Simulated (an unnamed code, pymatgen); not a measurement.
# Which functional gets the lattice constants of CaF₂ right?

Fluorite (CaF₂) (space group Fm3̄m, No. 225), a = 5.463 Å, as measured (doi:10.1107/S1600576714003379). The cell and the atoms were relaxed at zero pressure with eight functionals in the unnamed code.

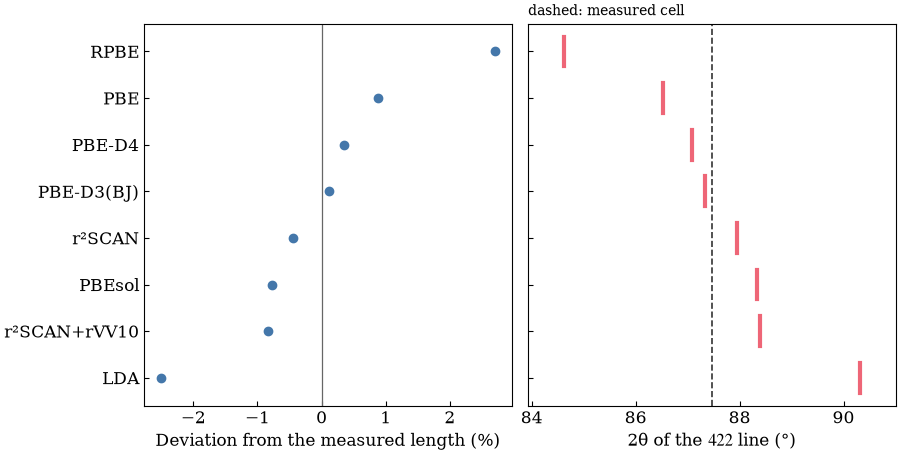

PBE-D3(BJ) comes closest to the measured volume (+0.3 %); LDA gives the smallest cell (−7.3 %) and RPBE the largest (+8.3 %). LDA, PBEsol and PBE follow in their usual order: LDA binds most strongly, PBE least. The dispersion correction in PBE-D3(BJ) makes the cell's volume 2.2 % smaller than with PBE alone. In a powder pattern that matters: with Cu Kα radiation (1.5418 Å) the (422) line stands at 87.47° for the measured cell and between 84.61° and 90.32° for the computed ones, a smaller cell giving the larger angle. The computed cells leave out thermal expansion and zero-point motion, which usually make a real cell slightly larger; it was measured at 298 K.

```
  functional  a (Å)  volume (%)
    measured  5.463            
         LDA  5.326        −7.3
r²SCAN+rVV10  5.418        −2.5
      PBEsol  5.421        −2.3
      r²SCAN  5.439        −1.3
  PBE-D3(BJ)  5.469        +0.3
      PBE-D4  5.483        +1.1
         PBE  5.511        +2.6
        RPBE  5.611        +8.3
```

Wall times of the underlying runs (CaF2), all on 3 threads of Intel Xeon at 2.80GHz (Skylake/Cascade Lake), shared host:

| program | run | level | atoms | k-mesh | cutoff | wall time |
| --- | --- | --- | --- | --- | --- | --- |
| pymatgen | X-ray powder pattern | – | – | – | – | 3.7 s |
| unnamed code | cell relaxation | PBE | 3 | 8×8×8 | 420 eV | 11 s |
| unnamed code | cell relaxation | LDA | 3 | 8×8×8 | 420 eV | 8.4 s |
| unnamed code | cell relaxation | PBEsol | 3 | 8×8×8 | 420 eV | 9.2 s |
| unnamed code | cell relaxation | PBE-D3(BJ) | 3 | 8×8×8 | 420 eV | 9.8 s |
| unnamed code | cell relaxation | PBE-D4 | 3 | 8×8×8 | 420 eV | 13 s |
| unnamed code | cell relaxation | RPBE | 3 | 8×8×8 | 420 eV | 14 s |
| unnamed code | cell relaxation | r2SCAN | 3 | 8×8×8 | 500 eV | 11 s |
| unnamed code | cell relaxation | r2SCAN+rVV10 | 3 | 8×8×8 | 500 eV | 23 s |
